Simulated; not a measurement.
# Zn: vibrational heat capacity

Zinc (Zn, space group P6₃/mmc, No. 194), with a = 2.606 Å and c = 4.869 Å. The phonons behind the curve were computed with PBE+D3(BJ) by linear response on a 6 × 6 × 2 mesh of wavevectors (a plane-wave cutoff of 420 eV and 24 × 24 × 10 k-points), at the computed lattice constants.

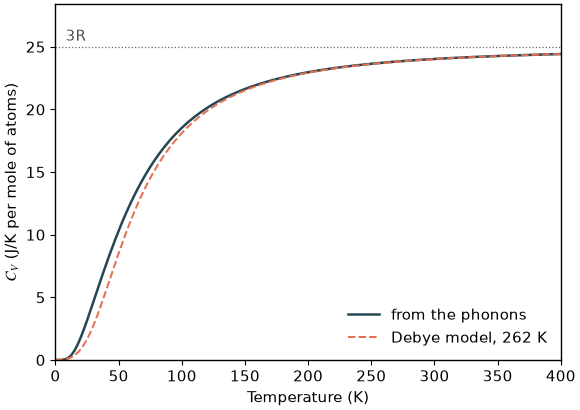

At 300 K the heat capacity is 24.0 J/K per mole of atoms, 96 % of the classical 3R = 24.9. It passes half of the classical value at 59 K. The highest phonon frequency is 234 cm⁻¹, which corresponds to 337 K: far below that temperature the stiffest modes are hardly excited. The dashed line is a Debye model with 262 K, taken from the second moment of the spectrum. It departs most near 38 K, where it is 2.1 J/K lower than the sum over the computed modes. The calculation is harmonic and at constant volume, so a measured heat capacity at constant pressure lies somewhat higher at high temperature.

Measured cost: 11 min on 4 threads of Arm Neoverse V2, shared host (DFPT phonons, PBE+D3(BJ), Zn, 2 atoms, k-mesh 24×24×10, cutoff 420 eV, q-mesh 6×6×2).
